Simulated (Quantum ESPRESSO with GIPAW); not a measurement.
# ¹³C powder pattern of NaCHO₂ at rest

NaCHO₂, monoclinic, space group C2/c (No. 15). Shieldings were computed by the GIPAW method with PBEsol in Quantum ESPRESSO, after the atoms had been relaxed in the given cell. The plot shows what the C site would give in a powder that doesn't spin, from the shielding tensor alone; couplings to other nuclei are left out, and 2.2 ppm of broadening is added. No reference line is used, so all values count from the isotropic shift.

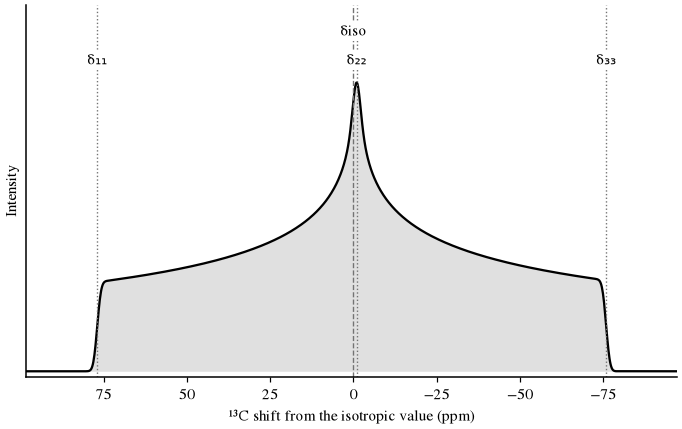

Each C atom has two O and one H at 1.12 to 1.27 Å. The pattern begins at δ₁₁ = 76.9 ppm, peaks at δ₂₂ = −1.0 ppm and ends at δ₃₃ = −75.9 ppm: the shifts with the field along each of the tensor's own axes. The span is 152.8 ppm. Fast spinning at the magic angle would gather all this into one line at zero, the mean of the three. The most shielded direction (δ₃₃) stands at right angles to the plane of the three H and O neighbours. Whether NaCHO₂ takes this structure at room conditions isn't tested here.

Wall times in the study that this comes from, which may hold more runs than are used here (PBEsol, NaHCO2, 10 atoms, k-mesh 4×4×3, cutoff 75 Ry), all on 4 MPI ranks of Arm Neoverse V1, shared host:

| program | run | wall time |
| --- | --- | --- |
| Quantum ESPRESSO | SCF | 2.2 min |
| Quantum ESPRESSO's gipaw.x | NMR shieldings | 15 min |

Each time is that of one step. Some steps read the files of earlier runs, which need not all be listed here.

[This study's Quantum ESPRESSO runs used a patched development version (8.0dev).]
